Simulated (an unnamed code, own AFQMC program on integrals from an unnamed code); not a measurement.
# PN (singlet): AFQMC on the coupled-cluster ladder, cc-pVTZ, part 2 of 2

unnamed code, Gaussian basis, and an in-house AFQMC program on its integrals; all values are calculated; cc-pVTZ, frozen cores.

## Step 12: Phaseless AFQMC, CISD trial on RHF

It reads the integrals that the CCSD(T) run on this determinant wrote.

On the command line:

```bash
> afqmc ham --method phaseless --trial cisd --walkers 60 --populations 1 --least-time 40 --time-step 0.005 --steps-per-block 50 --equilibration-blocks 28 --max-blocks 300 --target-error 0.00038 --factor-cut 1e-05 --seed 2243 --release-times 0.24,0.51,0.99,1.62,2.4 --release-step 0.03 --release-every 4 --taylor-order 6
```

The log of the run:

```text
orbitals 58  electrons 5 5  factors 373 of 380
reference energy -395.17644659 Eh
CCSD correlation -0.34636913 Eh in 11 cycles, weight of the determinant in the CISD state 0.8511
energy of the start -395.522816 Eh
 block  time / (1/Eh)  mean weight  energy / Eh
     1     0.250  0.9988  -395.519405
     2     0.500  0.9994  -395.521540
     3     0.750  0.9990  -395.529293
     4     1.000  1.0008  -395.533972
     5     1.250  0.9998  -395.537386
     6     1.500  0.9979  -395.534622
     7     1.750  1.0004  -395.547993
     8     2.000  1.0035  -395.550915
     9     2.250  1.0003  -395.635961
    10     2.500  0.9979  -395.554331
    17     4.250  1.0011  -395.553537
    25     6.250  0.9996  -395.555758
    33     8.250  0.9994  -395.563317
    41    10.250  1.0000  -395.594754
    49    12.250  0.9974  -395.553866
    57    14.250  1.0024  -395.543233
    65    16.250  1.0005  -395.540568
    73    18.250  1.0016  -395.541717
    81    20.250  0.9971  -395.536872
    89    22.250  0.9976  -395.552503
    97    24.250  1.0016  -395.546339
   105    26.250  1.0006  -395.530075
   113    28.250  0.9978  -395.557030
   121    30.250  0.9991  -395.559048
   129    32.250  1.0003  -395.585312
   137    34.250  1.0040  -395.544259
   145    36.250  0.9984  -395.553596
   153    38.250  1.0000  -395.540566
   161    40.250  1.0002  -395.553146
   169    42.250  0.9972  -395.536371
   177    44.250  1.0002  -395.539220
   185    46.250  0.9984  -395.544048
   193    48.250  1.0027  -395.534730
   201    50.250  1.0021  -395.539307
   209    52.250  1.0033  -395.536531
   217    54.250  0.9985  -395.554107
   225    56.250  1.0002  -395.543529
   233    58.250  1.0007  -395.531460
   241    60.250  0.9985  -395.558128
   249    62.250  0.9998  -395.559109
   257    64.250  1.0000  -395.566650
   265    66.250  0.9994  -395.542367
   273    68.250  1.0015  -395.571556
   281    70.250  1.0024  -395.552535
   289    72.250  0.9988  -395.572570
   297    74.250  1.0003  -395.578653
   305    76.250  1.0006  -395.537832
   313    78.250  0.9986  -395.535830
   321    80.250  0.9994  -395.559552
blocks merged  error / Eh  count
     1  0.000936  300
     2  0.001158  150
     4  0.001405  75
     8  0.001634  37
    16  0.002191  18
    32  0.002298  9
released: time / (1/Eh)  energy / Eh  error  mean overlap
  0.24  -395.547507  0.001539  1.0063
  0.51  -395.548490  0.001129  0.9991
  0.99  -395.547954  0.001163  0.9909
  1.62  -395.549736  0.001597  0.9857
  2.40  -395.546212  0.002152  1.0168
energy -395.548303 +/- 0.002191 Eh
```

Energy -10763.4177 ± 0.0596 eV. The run doesn't count as converged. Caveats: constraint bias not in the error; error not settled; error above the target.

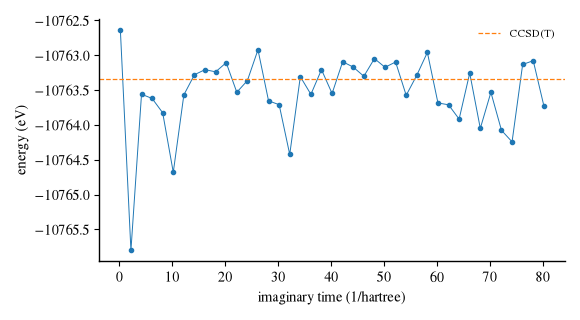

Block energies along the walk.

## Step 13: UHF

in.yaml

```yaml
crystal:
  periodic: [false, false, false]
  atoms:
    - {symbol: N, position_ang: [0.000000, 0.000000, 0.000000]}
    - {symbol: P, position_ang: [0.000000, 0.000000, 1.479400]}
basis:
  gaussian: {orbitals: cc-pVTZ}
magnetization: {spin_polarized: true, initial_magnetization: 0}
hamiltonian: {xc: hf}
output: {orbitals: {seedname: orbitals}}
```

On the command line:

```bash
> dft run in.yaml --threads 1 --pin off --events-out ev --progress --plain --max-ram 1843MiB
```

The log of the run:

```text
Functional definition: HF
  name "HF"
  cite "Fock, Z. Phys. 61, 126 (1930) doi:10.1007/BF01340294"
  parent pbe
  exchange = exact_x
  correlation = 0
577 factors; their error is unknown
mean field evaluation 1: about -10749.4910 eV, gradient 2.7e1 eV
mean field evaluation 2: about -10748.2298 eV, gradient 3.2e1 eV
mean field evaluation 4: about -10752.9322 eV, gradient 6.0e-1 eV
mean field evaluation 8: about -10753.2983 eV, gradient 5.0e-1 eV
mean field evaluation 16: about -10753.4097 eV, gradient 8.0e-1 eV
mean field evaluation 32: about -10753.2030 eV, gradient 1.8e-1 eV
mean field evaluation 64: about -10742.8854 eV, gradient 1.3e1 eV
mean field -10753.56883013 eV, -395.1863654765 hartree, gradient 1.2e-5 eV, S^2 0.681779; 4 other end points of the search recorded, 0 dependent functions left out
reference -10753.56883013 eV, -395.1863654765 hartree; 11, 11 occupied and 53, 53 virtual orbitals, 577 factors
Total energy: -10753.56883013 eV, -395.1863654765 hartree
```

It took 1.2 s on 1 thread of Arm Neoverse V1, shared host; peak memory 0.39 GiB.

From the report: ⟨S²⟩ of the determinant 0.682 (pure singlet: 0.00). The determinant is far from a pure spin state, so its energy mixes those of several spin states (harmless only where they are near-degenerate, as at dissociation).

## Step 14: CCSD(T) on UHF

Edit in.yaml of step 13 so:

```diff
@@ -8,3 +8,2 @@
 magnetization: {spin_polarized: true, initial_magnetization: 0}
-hamiltonian: {xc: hf}
-output: {orbitals: {seedname: orbitals}}
+correlation: {method: ccsd_t, electrons: outside_noble_gas, hamiltonian_folder: ham}
```

Launched as before.

The log of the run:

```text
Functional definition: HF
  name "HF"
  cite "Fock, Z. Phys. 61, 126 (1930) doi:10.1007/BF01340294"
  parent pbe
  exchange = exact_x
  correlation = 0
380 factors; integrals over basis functions are off by at most 1.1e-3 eV
mean field evaluation 1: about -10749.8469 eV, gradient 2.7e1 eV
mean field evaluation 2: about -10749.8569 eV, gradient 2.7e1 eV
mean field evaluation 4: about -10753.2642 eV, gradient 1.7e0 eV
mean field evaluation 8: about -10753.2989 eV, gradient 5.4e-4 eV
mean field evaluation 16: about -10753.2949 eV, gradient 5.5e-1 eV
mean field evaluation 32: about -10753.3012 eV, gradient 2.9e-2 eV
mean field evaluation 64: about -10753.2989 eV, gradient 8.7e-5 eV
mean field evaluation 96: about -10749.9052 eV, gradient 5.1e-4 eV
mean field evaluation 128: about -10753.0475 eV, gradient 4.3e0 eV
mean field evaluation 160: about -10743.1318 eV, gradient 2.1e0 eV
mean field evaluation 192: about -10738.0007 eV, gradient 2.0e1 eV
mean field evaluation 224: about -10743.2981 eV, gradient 5.3e-2 eV
mean field evaluation 256: about -10740.9700 eV, gradient 9.5e0 eV
mean field evaluation 288: about -10749.8603 eV, gradient 2.2e0 eV
mean field evaluation 320: about -10749.8502 eV, gradient 2.0e0 eV
mean field evaluation 352: about -10749.8900 eV, gradient 1.0e-1 eV
mean field -10753.56912307 eV, -395.1863762420 hartree, gradient 4.3e-6 eV, S^2 0.681779; 8 other end points of the search recorded, 0 dependent functions left out
determinant -10753.56912307 eV, -395.1863762420 hartree, with singles and doubles -10762.68758707 eV, -395.5214736132 hartree
determinant -10749.90517853 eV, -395.0517287636 hartree, with singles and doubles -10757.89924177 eV, -395.3455051691 hartree
determinant -10753.29892346 eV, -395.1764465895 hartree, with singles and doubles -10762.79392164 eV, -395.5253813364 hartree
6 core orbitals not correlated: weight in the atoms' cores, before any rotation towards them, 1.000 or more for the frozen orbitals, at most 0.000 for the correlated occupied ones
reference -10753.56912307 eV, -395.1863762420 hartree; 5, 5 occupied and 53, 53 virtual orbitals, 380 factors
second order -7.79075487 eV of doubles, -0.00000000 eV of singles
cycle   1  -9.05649554 eV  change   -6.4e-1 eV  update   3.0e-2
cycle   2  -9.09050989 eV  change   -3.4e-2 eV  update   8.2e-3
cycle   3  -9.09519143 eV  change   -4.7e-3 eV  update   4.4e-3
cycle   4  -9.10978764 eV  change   -1.5e-2 eV  update   2.4e-3
cycle   5  -9.11704405 eV  change   -7.3e-3 eV  update   1.4e-3
cycle   6  -9.12176705 eV  change   -4.7e-3 eV  update   5.5e-4
cycle   7  -9.12285857 eV  change   -1.1e-3 eV  update   1.9e-4
cycle   8  -9.12335831 eV  change   -5.0e-4 eV  update   7.8e-5
cycle   9  -9.12338513 eV  change   -2.7e-5 eV  update   2.6e-5
cycle  10  -9.12338839 eV  change   -3.3e-6 eV  update   9.3e-6
perturbative correction -0.58417289 eV, -0.0214679577 hartree
Total energy: -10763.27668436 eV, -395.5431225391 hartree
```

Run time: 5.5 s. Hardware: 1 thread of Arm Neoverse V1, shared host; peak memory 0.39 GiB.

From the report: ⟨S²⟩ of the determinant 0.682 (pure singlet: 0.00); correlation -9.7076 eV; T1 0.101; largest double amplitude 0.12. The determinant is far from a pure spin state, so its energy mixes those of several spin states (harmless only where they are near-degenerate, as at dissociation).

This run also writes the integrals to the folder ham.

## Step 15: CCSDT(Q) on UHF

Edit in.yaml of step 14 so:

```diff
@@ -8,2 +8,2 @@
 magnetization: {spin_polarized: true, initial_magnetization: 0}
-correlation: {method: ccsd_t, electrons: outside_noble_gas, hamiltonian_folder: ham}
+correlation: {method: ccsdt_q, electrons: outside_noble_gas}
```

Same command.

The log of the run:

```text
Functional definition: HF
  name "HF"
  cite "Fock, Z. Phys. 61, 126 (1930) doi:10.1007/BF01340294"
  parent pbe
  exchange = exact_x
  correlation = 0
730 factors; integrals over basis functions are off by at most 2.2e-7 eV
mean field evaluation 1: about -10749.7026 eV, gradient 2.6e1 eV
mean field evaluation 2: about -10749.8430 eV, gradient 2.7e1 eV
mean field evaluation 4: about -10753.2610 eV, gradient 1.7e0 eV
mean field evaluation 8: about -10753.2984 eV, gradient 2.0e-1 eV
mean field evaluation 16: about -10753.4113 eV, gradient 8.0e-1 eV
mean field evaluation 32: about -10753.5691 eV, gradient 3.8e-4 eV
mean field evaluation 64: about -10749.7026 eV, gradient 2.6e1 eV
mean field evaluation 96: about -10749.9052 eV, gradient 3.0e-6 eV
mean field evaluation 128: about -10753.4072 eV, gradient 1.3e0 eV
mean field evaluation 160: about -10753.0740 eV, gradient 4.3e0 eV
mean field evaluation 192: about -10752.3432 eV, gradient 6.4e0 eV
mean field evaluation 224: about -10738.8818 eV, gradient 1.2e-1 eV
mean field evaluation 256: about -10743.3131 eV, gradient 6.4e-1 eV
mean field evaluation 288: about -10749.8435 eV, gradient 1.1e0 eV
mean field evaluation 320: about -10747.9528 eV, gradient 1.5e1 eV
mean field evaluation 352: about -10749.9047 eV, gradient 1.1e-1 eV
mean field evaluation 384: about -10749.9040 eV, gradient 2.1e-1 eV
mean field -10753.56913982 eV, -395.1863768573 hartree, gradient 1.5e-6 eV, S^2 0.681778; 8 other end points of the search recorded, 0 dependent functions left out
determinant -10753.56913982 eV, -395.1863768573 hartree, with singles and doubles -10762.68761606 eV, -395.5214746786 hartree
determinant -10749.90520459 eV, -395.0517297212 hartree, with singles and doubles -10757.89927563 eV, -395.3455064133 hartree
determinant -10753.29894118 eV, -395.1764472404 hartree, with singles and doubles -10762.79395448 eV, -395.5253825435 hartree
6 core orbitals not correlated: weight in the atoms' cores, before any rotation towards them, 1.000 or more for the frozen orbitals, at most 0.000 for the correlated occupied ones
reference -10753.56913982 eV, -395.1863768573 hartree; 5, 5 occupied and 53, 53 virtual orbitals, 730 factors
second order -7.79077192 eV of doubles, -0.00000000 eV of singles
cycle   1  -7.99782990 eV  change   -2.1e-1 eV  update   1.5e-1
cycle   2  -8.75458102 eV  change   -7.6e-1 eV  update   8.2e-2
cycle   3  -9.63759359 eV  change   -8.8e-1 eV  update   7.2e-2
cycle   4  -9.56362738 eV  change    7.4e-2 eV  update   4.2e-2
cycle   5  -9.70699866 eV  change   -1.4e-1 eV  update   2.5e-2
cycle   6  -9.77853202 eV  change   -7.2e-2 eV  update   8.2e-3
cycle   7  -9.76515771 eV  change    1.3e-2 eV  update   3.7e-3
cycle   8  -9.76250532 eV  change    2.7e-3 eV  update   1.4e-3
cycle   9  -9.76686237 eV  change   -4.4e-3 eV  update   7.6e-4
cycle  10  -9.76643001 eV  change    4.3e-4 eV  update   2.5e-4
cycle  11  -9.76659370 eV  change   -1.6e-4 eV  update   1.4e-4
cycle  12  -9.76688559 eV  change   -2.9e-4 eV  update   7.2e-5
cycle  13  -9.76696737 eV  change   -8.2e-5 eV  update   3.8e-5
cycle  14  -9.76696583 eV  change    1.5e-6 eV  update   1.6e-5
cycle  15  -9.76701691 eV  change   -5.1e-5 eV  update   9.1e-6
cycle  16  -9.76702654 eV  change   -9.6e-6 eV  update   3.9e-6
cycle  17  -9.76702566 eV  change    8.8e-7 eV  update   2.1e-6
cycle  18  -9.76702321 eV  change    2.5e-6 eV  update   1.1e-6
cycle  19  -9.76702140 eV  change    1.8e-6 eV  update   4.4e-7
cycle  20  -9.76702011 eV  change    1.3e-6 eV  update   1.9e-7
cycle  21  -9.76702019 eV  change   -8.4e-8 eV  update   9.4e-8
perturbative correction -0.08463706 eV, -0.0031103547 hartree
Total energy: -10763.42079707 eV, -395.5484185837 hartree
```

Wall time 1.7 min (1 thread of Arm Neoverse V1, shared host); peak memory 0.77 GiB.

From the report: ⟨S²⟩ of the determinant 0.682 (pure singlet: 0.00); correlation -9.8517 eV; T1 0.111; largest double amplitude 0.15. The determinant is far from a pure spin state, so its energy mixes those of several spin states (harmless only where they are near-degenerate, as at dissociation).

## Step 16: Phaseless AFQMC, CISD trial on UHF

It reads the integrals that the CCSD(T) run on this determinant wrote.

On the command line:

```bash
> afqmc ham --method phaseless --trial cisd --walkers 60 --populations 1 --least-time 40 --time-step 0.005 --steps-per-block 50 --equilibration-blocks 28 --max-blocks 300 --target-error 0.00038 --factor-cut 1e-05 --start spin_pure --seed 2243 --release-times 0.24,0.51,0.99,1.62,2.4 --release-step 0.03 --release-every 4 --taylor-order 6
```

The log of the run:

```text
orbitals 58  electrons 5 5  factors 373 of 380
reference energy -395.18637624 Eh
CCSD correlation -0.33527830 Eh in 12 cycles, weight of the determinant in the CISD state 0.6886
energy of the start -395.458837 Eh
 block  time / (1/Eh)  mean weight  energy / Eh
     1     0.250  1.0002  -395.490022
     2     0.500  0.9999  -395.504476
     3     0.750  0.9994  -395.517670
     4     1.000  1.0013  -395.528603
     5     1.250  0.9998  -395.534425
     6     1.500  0.9981  -395.534512
     7     1.750  1.0002  -395.543117
     8     2.000  1.0031  -395.545209
     9     2.250  0.9995  -395.603212
    10     2.500  0.9986  -395.546592
    17     4.250  1.0009  -395.551694
    25     6.250  0.9994  -395.553962
    33     8.250  0.9994  -395.569625
    41    10.250  1.0006  -395.553296
    49    12.250  0.9978  -395.553519
    57    14.250  1.0026  -395.532595
    65    16.250  1.0007  -395.551047
    73    18.250  1.0011  -395.554823
    81    20.250  0.9968  -395.535549
    89    22.250  0.9971  -395.541455
    97    24.250  1.0002  -395.559056
   105    26.250  1.0004  -395.537175
   113    28.250  0.9976  -395.557908
   121    30.250  0.9991  -395.546123
   129    32.250  0.9997  -395.550641
   137    34.250  1.0026  -395.548800
   145    36.250  0.9978  -395.541383
   153    38.250  0.9998  -395.539101
   161    40.250  0.9996  -395.551006
   169    42.250  0.9971  -395.555822
   177    44.250  1.0003  -395.551482
   185    46.250  0.9994  -395.564584
   193    48.250  1.0030  -395.526976
   201    50.250  1.0022  -395.528089
   209    52.250  1.0030  -395.526956
   217    54.250  0.9984  -395.561253
   225    56.250  1.0011  -395.542243
   233    58.250  1.0002  -395.535028
   241    60.250  0.9974  -395.553455
   249    62.250  1.0001  -395.553385
   257    64.250  1.0001  -395.542692
   265    66.250  1.0000  -395.539456
   273    68.250  1.0003  -395.550255
   281    70.250  1.0016  -395.555957
   289    72.250  0.9986  -395.560920
   297    74.250  1.0019  -395.554942
   305    76.250  0.9994  -395.537588
   313    78.250  0.9996  -395.528978
   321    80.250  0.9988  -395.546368
blocks merged  error / Eh  count
     1  0.000643  300
     2  0.000779  150
     4  0.000884  75
     8  0.001046  37
    16  0.000971  18
    32  0.001262  9
released: time / (1/Eh)  energy / Eh  error  mean overlap
  0.24  -395.545920  0.001640  0.9999
  0.51  -395.546728  0.001263  0.9940
  0.99  -395.547399  0.001845  0.9798
  1.62  -395.550582  0.002154  0.9879
  2.40  -395.550043  0.002059  0.9866
energy -395.545412 +/- 0.001046 Eh
```

Energy -10763.3390 ± 0.0285 eV. Caveats: constraint bias not in the error; error above the target.

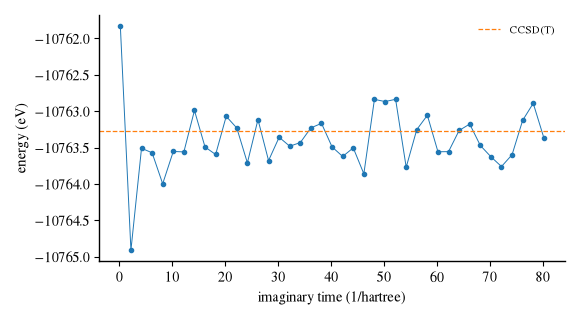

Block energies along the walk.

## Step 17: Phaseless AFQMC, single-determinant trial on UHF

It reads the integrals that the CCSD(T) run on this determinant wrote.

On the command line:

```bash
> afqmc ham --method phaseless --trial hf --walkers 120 --populations 1 --least-time 40 --time-step 0.005 --steps-per-block 20 --equilibration-blocks 112 --max-blocks 600 --target-error 0.00114 --factor-cut 1e-05 --start spin_pure --seed 5019 --taylor-order 6
```

The log of the run:

```text
orbitals 58  electrons 5 5  factors 373 of 380
reference energy -395.18637624 Eh
CCSD correlation -0.33527830 Eh in 12 cycles, weight of the determinant in the CISD state 0.6886
energy of the start -395.206843 Eh
 block  time / (1/Eh)  mean weight  energy / Eh
     1     0.100  1.0025  -395.296473
     2     0.200  1.0040  -395.366687
     3     0.300  1.0039  -395.410208
     4     0.400  1.0021  -395.461494
     5     0.500  1.0021  -395.477280
     6     0.600  1.0013  -395.470863
     7     0.700  1.0003  -395.471318
     8     0.800  1.0007  -395.480036
     9     0.900  1.0017  -395.484795
    10     1.000  0.9988  -395.495892
    18     1.800  1.0005  -395.538116
    35     3.500  0.9991  -395.505511
    52     5.200  0.9989  -395.562107
    69     6.900  1.0014  -395.597308
    86     8.600  1.0002  -395.561229
   103    10.300  0.9931  -395.539695
   120    12.000  0.9979  -395.531139
   137    13.700  1.0000  -395.497294
   154    15.400  1.0005  -395.556449
   171    17.100  0.9998  -395.590612
   188    18.800  0.9990  -395.547234
   205    20.500  0.9994  -395.482405
   222    22.200  0.9989  -395.548972
   239    23.900  0.9981  -395.533150
   256    25.600  1.0001  -395.570558
   273    27.300  0.9999  -395.477146
   290    29.000  0.9993  -395.525254
   307    30.700  1.0008  -395.568664
   324    32.400  0.9988  -395.514295
   341    34.100  0.9978  -395.550969
   358    35.800  1.0020  -395.524689
   375    37.500  0.9986  -395.532469
   392    39.200  0.9991  -395.513404
   409    40.900  1.0007  -395.544177
   426    42.600  0.9998  -395.519463
   443    44.300  1.0011  -395.523703
   460    46.000  0.9985  -395.572990
   477    47.700  0.9999  -395.529359
   494    49.400  0.9979  -395.532938
   511    51.100  0.9990  -395.543182
   528    52.800  1.0021  -395.550971
   545    54.500  0.9990  -395.561222
   562    56.200  1.0022  -395.522493
   579    57.900  1.0025  -395.512126
   596    59.600  0.9997  -395.596935
   613    61.300  1.0031  -395.556399
   630    63.000  1.0011  -395.512981
   647    64.700  0.9994  -395.561517
   664    66.400  1.0016  -395.526246
   681    68.100  1.0004  -395.550845
   698    69.800  1.0008  -395.723105
blocks merged  error / Eh  count
     1  0.001139  600
     2  0.001512  300
     4  0.001965  150
     8  0.002365  75
    16  0.002674  37
    32  0.003150  18
    64  0.003154  9
energy -395.544335 +/- 0.003150 Eh
```

Energy -10763.3097 ± 0.0857 eV. Caveats: constraint bias not in the error; error above the target.

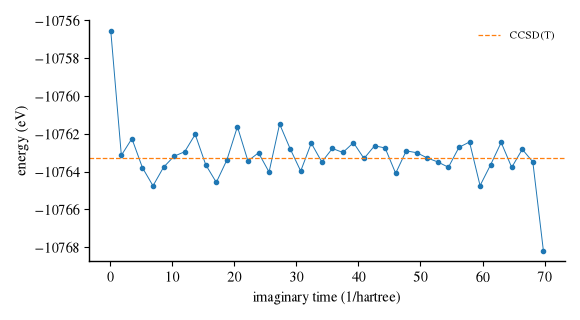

Block energies along the walk.

## Step 18: All levels side by side

On the UHF determinant, counted from CCSDT(Q) (a yardstick, not exact):

```csv
level,energy (eV),from CCSDT(Q) (kcal/mol),statistical error (kcal/mol)
HF,-10753.5691,+227.19,
MP2,-10761.3599,+47.53,
CCSD,-10762.6925,+16.79,
CCSD(T),-10763.2767,+3.32,
CCSDT(Q),-10763.4208,0.00,
"Phaseless AFQMC, CISD trial, step 0.005, 60 walkers",-10763.3390,+1.89,0.66
"Phaseless AFQMC, single-determinant trial, step 0.005, 120 walkers",-10763.3097,+2.56,1.98
```

The functionals' totals stand on their own zeros and serve differences with other points: PBE -10772.486 eV; r2SCAN -10776.770 eV; PBE0 -10772.943 eV; B3LYP -10778.851 eV; wB97M-V -10777.568 eV; B2PLYP -10774.263 eV.

## Step 19: What came out

The summary covers parts 1 to 2.

| quantity | value |
| --- | --- |
| CCSD(T) on UHF from CCSDT(Q) | +3.32 kcal/mol |
| Phaseless AFQMC, CISD trial on UHF from CCSDT(Q) | +1.89 ± 0.66 kcal/mol |
| Phaseless AFQMC, single-determinant trial on UHF from CCSDT(Q) | +2.56 ± 1.98 kcal/mol |

On UHF the phaseless walk with the CISD trial lies +1.89 kcal/mol from CCSDT(Q), within three error bars. Error bars are statistical and leave out the constraint, the time step and what remains of the start.
